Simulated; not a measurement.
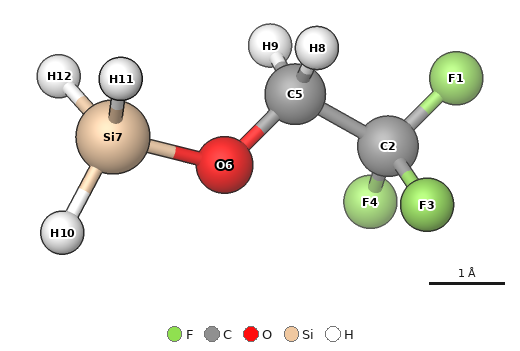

The input geometry (ball-and-stick view, seen at a tilt; atoms are numbered from 1 in the order of the input).

**Molecular dynamics of C₂H₅F₃OSi (part 1 of 2)**

C₂H₅F₃OSi, SMILES FC(F)(F)CO[SiH3], computed with RKS PBE/def2-SVP.

The geometry comes from this level: PBE0-D4/def2-TZVP. Figures and captions count atoms from 1; the log counts them from 0 in places.

## The program's output
```
Functional definition: PBE
  name "PBE"
  cite "Perdew, Burke & Ernzerhof, Phys. Rev. Lett. 77, 3865 (1996) doi:10.1103/PhysRevLett.77.3865"
  parent pbe
  parameter kappa = 0.804
  parameter beta = 0.06672455060314922
  exchange = pbe_x(kappa = kappa, mu = beta*pi^2/3)
  correlation = pbe_c(beta = beta)
1389 factors; their error is unknown
mean field evaluation 1: about -20196.9199 eV, gradient 5.7e1 eV
mean field evaluation 2: about -20181.1311 eV, gradient 1.1e2 eV
mean field evaluation 4: about -20202.8528 eV, gradient 6.5e0 eV
mean field evaluation 8: about -20202.9233 eV, gradient 1.4e-1 eV
mean field evaluation 16: about -20202.8260 eV, gradient 2.9e-4 eV
mean field -20202.82597407 eV, -742.4401605797 hartree, gradient 2.0e-5 eV, S^2 0.000000; 0 other end points of the search recorded, 0 dependent functions left out
the calculation of the forces begins
reference -20202.82600541 eV, -742.4401617315 hartree; 33, 33 occupied and 94, 94 virtual orbitals, 1389 factors
md step     0: t =     0.00 fs  T =   300.0 K  F+E_penalty+E_count = -20202.82597407 eV  E_kin = 0.387780 eV  conserved = -20202.43819407 eV  (28 SCF iters)
these checks for a lower state are left out or cut short: starts, cluster_reference, orbital_swaps, neighbouring_geometries, increment
1389 factors; their error is unknown
mean field -20202.82839301 eV, -742.4402494743 hartree, gradient 1.5e-5 eV, S^2 0.000000; 0 other end points of the search recorded, 0 dependent functions left out
[... from here on the field's lines of each further geometry are left out, up to the last ...]
md step     1: t =     0.50 fs  T =   301.8 K  F+E_penalty+E_count = -20202.82839301 eV  E_kin = 0.390056 eV  conserved = -20202.43833676 eV  (32 SCF iters)
md step     2: t =     1.00 fs  T =   293.6 K  F+E_penalty+E_count = -20202.81784224 eV  E_kin = 0.379556 eV  conserved = -20202.43828585 eV  (32 SCF iters)
md step     3: t =     1.50 fs  T =   276.2 K  F+E_penalty+E_count = -20202.79502691 eV  E_kin = 0.356953 eV  conserved = -20202.43807392 eV  (32 SCF iters)
md step     4: t =     2.00 fs  T =   251.8 K  F+E_penalty+E_count = -20202.76318280 eV  E_kin = 0.325415 eV  conserved = -20202.43776947 eV  (32 SCF iters)
md step     5: t =     2.50 fs  T =   224.0 K  F+E_penalty+E_count = -20202.72704176 eV  E_kin = 0.289600 eV  conserved = -20202.43744794 eV  (32 SCF iters)
md step     6: t =     3.00 fs  T =   196.9 K  F+E_penalty+E_count = -20202.69166463 eV  E_kin = 0.254508 eV  conserved = -20202.43716971 eV  (32 SCF iters)
md step     7: t =     3.50 fs  T =   173.7 K  F+E_penalty+E_count = -20202.66146055 eV  E_kin = 0.224508 eV  conserved = -20202.43697643 eV  (32 SCF iters)
md step     8: t =     4.00 fs  T =   156.8 K  F+E_penalty+E_count = -20202.63950877 eV  E_kin = 0.202656 eV  conserved = -20202.43688954 eV  (32 SCF iters)
md step     9: t =     4.50 fs  T =   147.3 K  F+E_penalty+E_count = -20202.62719613 eV  E_kin = 0.190336 eV  conserved = -20202.43691471 eV  (31 SCF iters)
md step    10: t =     5.00 fs  T =   144.8 K  F+E_penalty+E_count = -20202.62412428 eV  E_kin = 0.187156 eV  conserved = -20202.43704384 eV  (32 SCF iters)
md step    11: t =     5.50 fs  T =   147.8 K  F+E_penalty+E_count = -20202.62825704 eV  E_kin = 0.191106 eV  conserved = -20202.43725278 eV  (32 SCF iters)
md step    12: t =     6.00 fs  T =   153.9 K  F+E_penalty+E_count = -20202.63632361 eV  E_kin = 0.198957 eV  conserved = -20202.43750084 eV  (32 SCF iters)
md step    13: t =     6.50 fs  T =   160.1 K  F+E_penalty+E_count = -20202.64450620 eV  E_kin = 0.206951 eV  conserved = -20202.43772696 eV  (32 SCF iters)
md step    14: t =     7.00 fs  T =   163.8 K  F+E_penalty+E_count = -20202.64942638 eV  E_kin = 0.211786 eV  conserved = -20202.43785736 eV  (32 SCF iters)
md step    15: t =     7.50 fs  T =   163.8 K  F+E_penalty+E_count = -20202.64929671 eV  E_kin = 0.211739 eV  conserved = -20202.43782454 eV  (32 SCF iters)
md step    16: t =     8.00 fs  T =   160.6 K  F+E_penalty+E_count = -20202.64489485 eV  E_kin = 0.207607 eV  conserved = -20202.43760874 eV  (32 SCF iters)
md step    17: t =     8.50 fs  T =   157.0 K  F+E_penalty+E_count = -20202.63978581 eV  E_kin = 0.202894 eV  conserved = -20202.43727029 eV  (30 SCF iters)
md step    18: t =     9.00 fs  T =   156.9 K  F+E_penalty+E_count = -20202.63930984 eV  E_kin = 0.202798 eV  conserved = -20202.43695214 eV  (32 SCF iters)
md step    19: t =     9.50 fs  T =   164.1 K  F+E_penalty+E_count = -20202.64837413 eV  E_kin = 0.212062 eV  conserved = -20202.43682078 eV  (32 SCF iters)
the calculation of the forces begins
reference -20202.66897945 eV, -742.4343911338 hartree; 33, 33 occupied and 94, 94 virtual orbitals, 1389 factors
1389 factors; their error is unknown
mean field evaluation 192: about -20202.6688 eV, gradient 2.3e-1 eV
mean field -20202.66894788 eV, -742.4343899737 hartree, gradient 1.7e-5 eV, S^2 0.000000; 1 other end points of the search recorded, 0 dependent functions left out
the calculation of the forces begins
reference -20202.66897945 eV, -742.4343911338 hartree; 33, 33 occupied and 94, 94 virtual orbitals, 1389 factors
md step    20: t =    10.00 fs  T =   179.9 K  F+E_penalty+E_count = -20202.66894788 eV  E_kin = 0.232562 eV  conserved = -20202.43697199 eV  (30 SCF iters)
```

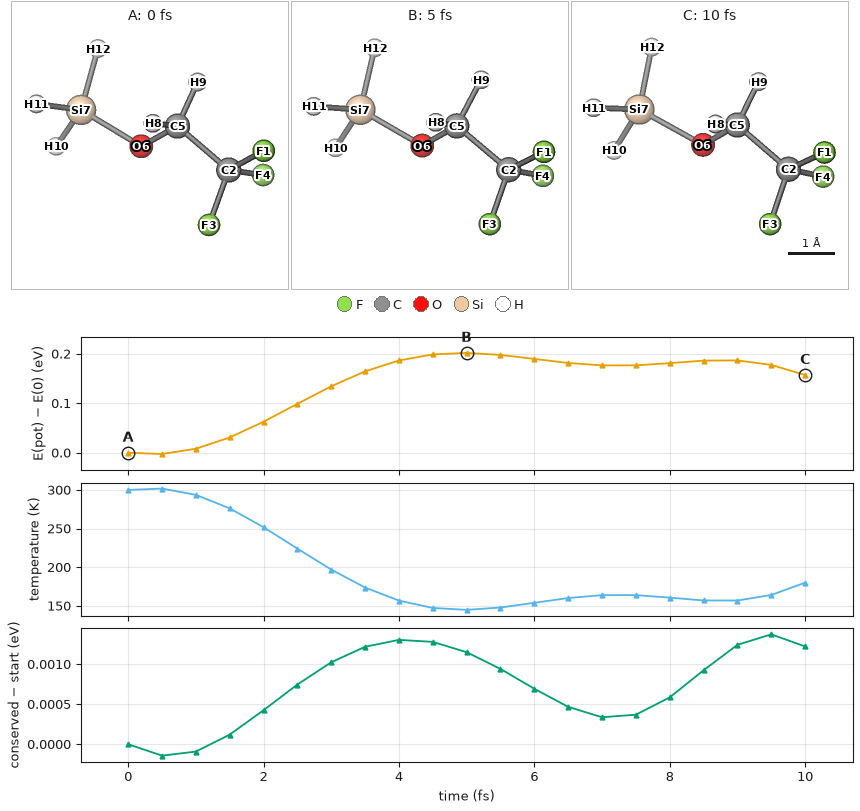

Frames of the molecular dynamics (ball-and-stick, seen at a tilt) above the curves, on which the letters mark them. The trajectory kept here has 21 frames over 10 fs. The temperature starts at 300 K, ranges from 145 to 302 K and averages 159 K over the second half. The potential energy ends 0.157 eV above its first value. The conserved quantity stays within 0.0015 eV. After an unweighted best fit of the last frame on the first, the root-mean-square displacement is 0.08 Å, and H12 has moved furthest (0.17 Å).

```
Total energy: -20202.66897945 eV, -742.4343911338 hartree
Atom 0 at    -1.668211    -1.265935     2.063517 Å, force     0.452252     0.117490     0.871830 eV/Å
Atom 1 at    -1.260217    -1.138558     0.780316 Å, force    -0.954036    -0.200878     0.552917 eV/Å
Atom 2 at    -2.368835    -0.847874     0.113065 Å, force    -0.924003     0.869640    -1.077274 eV/Å
Atom 3 at    -0.900053    -2.338469     0.358511 Å, force     1.028125    -1.001850    -0.304733 eV/Å
Atom 4 at    -0.193219    -0.072532     0.655904 Å, force    -0.652211    -1.314106    -0.612889 eV/Å
Atom 5 at     0.187911    -0.020711    -0.684013 Å, force     0.542764     0.483557    -0.043563 eV/Å
Atom 6 at     1.329283     1.088755    -1.277448 Å, force    -0.000598    -0.217727    -0.889533 eV/Å
Atom 7 at    -0.647154     0.806149     1.067524 Å, force    -0.582534     1.532607     0.185483 eV/Å
Atom 8 at     0.563657    -0.350050     1.371879 Å, force     1.276343    -0.361814     0.513202 eV/Å
Atom 9 at     1.313378     0.874834    -2.797858 Å, force     0.058488     0.031818     0.616839 eV/Å
Atom 10 at     0.878755     2.502073    -1.011607 Å, force     0.089915    -0.023483     0.171671 eV/Å
Atom 11 at     2.731550     0.828088    -0.740488 Å, force    -0.334506     0.084748     0.016050 eV/Å
Dipole moment:     0.386281     0.389186     0.092498 e Å
```

## Trajectory as extended XYZ (Å, eV, eV/Å), 17 of the 21 frames kept, from step=0 to step=20
```
12
Properties=species:S:1:pos:R:3:forces:R:3 step=0 time_fs=0.0 energy=-20202.82597 temperature=300.0
F    -1.6293   -1.2512    2.0684   -0.1589  -0.0134   0.7834
C    -1.2812   -1.1422    0.7783    0.1058   0.1131   0.0327
F    -2.3770   -0.8317    0.0850   -0.5996   0.2602  -0.4383
F    -0.8651   -2.3398    0.3654    0.3276  -0.6642  -0.2662
C    -0.2039   -0.0883    0.6381   -0.1336  -0.1849  -0.2745
O     0.1544    0.0212   -0.7021   -0.6190  -0.6198  -0.0666
Si    1.3129    1.0583   -1.2535    0.5235   0.4632  -0.2850
H    -0.6136    0.8476    1.0375   -0.1966   0.5032   0.2761
H     0.6367   -0.3998    1.2703    0.4409  -0.1330   0.3944
H     1.3812    0.8527   -2.7154    0.0359  -0.0275  -0.3372
H     0.9419    2.4622   -0.9284   -0.0658   0.3580   0.0520
H     2.6199    0.7558   -0.6095    0.3398  -0.0548   0.1291
12
Properties=species:S:1:pos:R:3:forces:R:3 step=1 time_fs=0.5 energy=-20202.82839 temperature=301.8
F    -1.6313   -1.2520    2.0670   -0.1207  -0.0036   0.8236
C    -1.2799   -1.1430    0.7777    0.0840   0.2187   0.0847
F    -2.3754   -0.8331    0.0875   -0.6939   0.3069  -0.5255
F    -0.8677   -2.3381    0.3656    0.4062  -0.8082  -0.3110
C    -0.2026   -0.0875    0.6354   -0.1800  -0.0151   0.2388
O     0.1563    0.0194   -0.7012   -0.5567  -0.5649  -0.0420
Si    1.3135    1.0592   -1.2546    0.4691   0.5402  -0.1933
H    -0.6220    0.8514    1.0541   -0.0334   0.1922   0.0334
H     0.6324   -0.4003    1.2905    0.2834  -0.0510   0.1432
H     1.3770    0.8557   -2.7105    0.0390  -0.0527  -0.4594
H     0.9372    2.4663   -0.9341   -0.0490   0.2952   0.0562
H     2.6233    0.7596   -0.6187    0.3521  -0.0577   0.1513
12
Properties=species:S:1:pos:R:3:forces:R:3 step=2 time_fs=1.0 energy=-20202.81784 temperature=293.6
F    -1.6334   -1.2528    2.0657   -0.0816   0.0061   0.8592
C    -1.2785   -1.1438    0.7772    0.0582   0.3216   0.1395
F    -2.3738   -0.8346    0.0899   -0.7840   0.3529  -0.6100
F    -0.8704   -2.3366    0.3658    0.4834  -0.9483  -0.3546
C    -0.2013   -0.0867    0.6329   -0.2158   0.1343   0.7667
O     0.1580    0.0174   -0.7002   -0.4901  -0.5062  -0.0239
Si    1.3140    1.0602   -1.2556    0.4242   0.6192  -0.1090
H    -0.6305    0.8557    1.0708    0.1269  -0.1022  -0.2083
H     0.6288   -0.4009    1.3110    0.1184   0.0345  -0.1212
H     1.3729    0.8585   -2.7067    0.0405  -0.0751  -0.5626
H     0.9323    2.4711   -0.9397   -0.0289   0.2207   0.0583
H     2.6275    0.7632   -0.6275    0.3488  -0.0574   0.1660
12
Properties=species:S:1:pos:R:3:forces:R:3 step=4 time_fs=2.0 energy=-20202.76318 temperature=251.8
F    -1.6376   -1.2544    2.0635   -0.0022   0.0252   0.9174
C    -1.2757   -1.1452    0.7761   -0.0047   0.5092   0.2529
F    -2.3710   -0.8373    0.0945   -0.9470   0.4424  -0.7674
F    -0.8754   -2.3338    0.3660    0.6314  -1.2073  -0.4347
C    -0.1988   -0.0849    0.6283   -0.2834   0.3218   1.7455
O     0.1613    0.0134   -0.6982   -0.3458  -0.3787  -0.0101
Si    1.3153    1.0624   -1.2578    0.3652   0.7626   0.0102
H    -0.6462    0.8630    1.1021    0.3948  -0.5581  -0.6379
H     0.6221   -0.4017    1.3506   -0.1620   0.1858  -0.6206
H     1.3650    0.8637   -2.7034    0.0395  -0.1082  -0.6866
H     0.9224    2.4820   -0.9503    0.0181   0.0525   0.0584
H     2.6384    0.7700   -0.6440    0.2961  -0.0471   0.1729
12
Properties=species:S:1:pos:R:3:forces:R:3 step=5 time_fs=2.5 energy=-20202.72704 temperature=224.0
F    -1.6397   -1.2552    2.0626    0.0374   0.0345   0.9406
C    -1.2743   -1.1457    0.7757   -0.0415   0.5888   0.3087
F    -2.3697   -0.8386    0.0966   -1.0178   0.4857  -0.8390
F    -0.8778   -2.3326    0.3660    0.7006  -1.3217  -0.4698
C    -0.1976   -0.0840    0.6265   -0.3243   0.3534   2.1520
O     0.1629    0.0112   -0.6973   -0.2690  -0.3107  -0.0141
Si    1.3159    1.0636   -1.2588    0.3499   0.8180   0.0347
H    -0.6528    0.8648    1.1157    0.4904  -0.7009  -0.8093
H     0.6184   -0.4015    1.3685   -0.2553   0.2412  -0.8290
H     1.3612    0.8659   -2.7041    0.0374  -0.1173  -0.6988
H     0.9175    2.4877   -0.9554    0.0432  -0.0333   0.0577
H     2.6450    0.7732   -0.6516    0.2490  -0.0377   0.1662
12
Properties=species:S:1:pos:R:3:forces:R:3 step=6 time_fs=3.0 energy=-20202.69166 temperature=196.9
F    -1.6418   -1.2560    2.0617    0.0764   0.0436   0.9604
C    -1.2729   -1.1462    0.7753   -0.0819   0.6556   0.3619
F    -2.3686   -0.8398    0.0987   -1.0802   0.5278  -0.9049
F    -0.8801   -2.3316    0.3660    0.7657  -1.4229  -0.5005
C    -0.1965   -0.0829    0.6252   -0.3720   0.3459   2.4840
O     0.1645    0.0090   -0.6963   -0.1902  -0.2407  -0.0243
Si    1.3166    1.0648   -1.2599    0.3419   0.8578   0.0319
H    -0.6582    0.8650    1.1273    0.5572  -0.7843  -0.9460
H     0.6140   -0.4008    1.3843   -0.3107   0.2796  -0.9982
H     1.3575    0.8678   -2.7065    0.0347  -0.1212  -0.6758
H     0.9127    2.4934   -0.9604    0.0680  -0.1153   0.0573
H     2.6521    0.7763   -0.6588    0.1911  -0.0259   0.1540
```

The run behind this (12 atoms in its input) took 12 s of wall time on 4 threads of AMD EPYC 9R45. The command was `dft run in.yaml --threads 4 --pin off --events-out ev --progress --plain --max-ram 11315MiB`. The host was shared, so the time is rough. The program was a development build.
